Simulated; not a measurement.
# Energy along a hop: V_Na in Na₂CrO₄

A Na vacancy in Na₂CrO₄ (Cmcm), in a supercell of 56 atoms with charge −1. A path for a Na atom between two relaxed sites was found by the nudged elastic band method with five images, the highest of which climbs to the saddle (PBEsol). Points are images; the line only guides the eye.

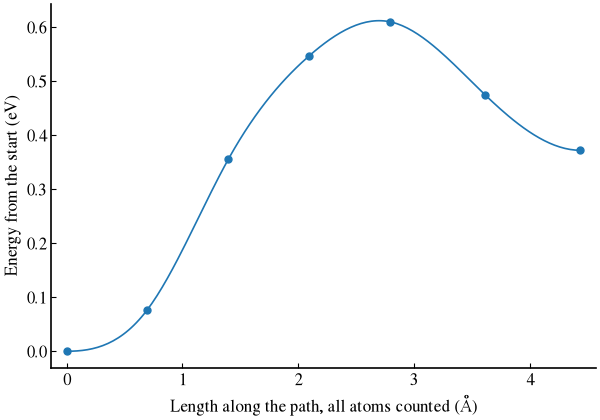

The barrier is 0.61 eV forwards and 0.24 eV back; the end lies 0.37 eV above the start. At the highest image the moving Na atom is 2.18 Å from its nearest neighbour, an O atom, against 2.35 Å at the start. With an assumed attempt frequency of 10¹³ per second, that means about 7.1 × 10⁶ hops per second at 500 K. Charged cells stand in a uniform background. The host's structure is taken as given; whether Na₂CrO₄ has it at room conditions isn't tested.

Values given without a source come from calculations.

The run (nudged elastic band, PBEsol, Na15Cr8O32, 55 atoms, charge -1, k-mesh 1×1×1, cutoff 420 eV) took 5.1 min on 16 threads of Arm Neoverse N1, shared host.
